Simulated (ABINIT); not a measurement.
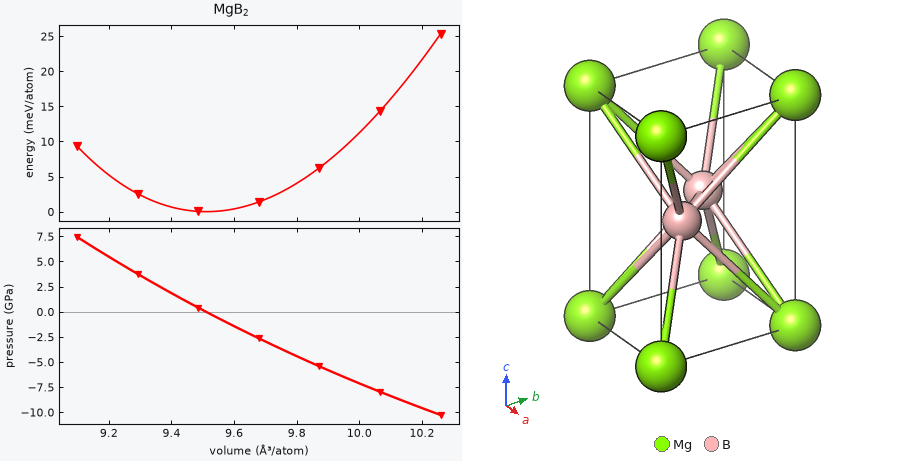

The figure shows the energy and pressure against volume for MgB₂, space group P6/mmm (No. 191). The conventional cell is drawn beside the plot.

Cell as given: a = 3.085 Å, b = 3.085 Å, c = 3.523 Å, α = 90.00°, β = 90.00°, γ = 120.00°; 3 atoms.

How it was computed, with ABINIT 10.8.3: plane-wave DFT, no spin polarisation; energies at scaled volumes of the given cell, shape and fractions fixed, counted from the fit's minimum, third-order Birch-Murnaghan fit. Level: PBEsol.

```csv
setting,value
k mesh,10×10×8
occupations,Fermi–Dirac
smearing width,0.05 eV
potentials,PseudoDojo NC SR PBEsol v0.4.1 standard
wave cutoff,1143 eV
```

> Give the fitted equation-of-state parameters.

A third-order Birch–Murnaghan fit gives V0 = 9.51 Å³/atom, B0 = 155 GPa and B′ = 3.6.

> What does the pressure do across the range?

It falls from 7.44 GPa at volume 9.10 Å³/atom to −10.28 GPa at 10.26 Å³/atom, and changes sign near 9.51 Å³/atom.

Note: pressures at fixed basis lie under the slope of the energies; shape and atomic fractions are frozen while scaling, which makes layered, chain and framework solids too stiff.

The PBEsol equation of state behind this (3 atoms in its input) took 3.9 min (wall time) on one thread of Arm Neoverse V2. Launch command: `abinit run.abi > log 2>&1`. The host was shared, so the time is rough.
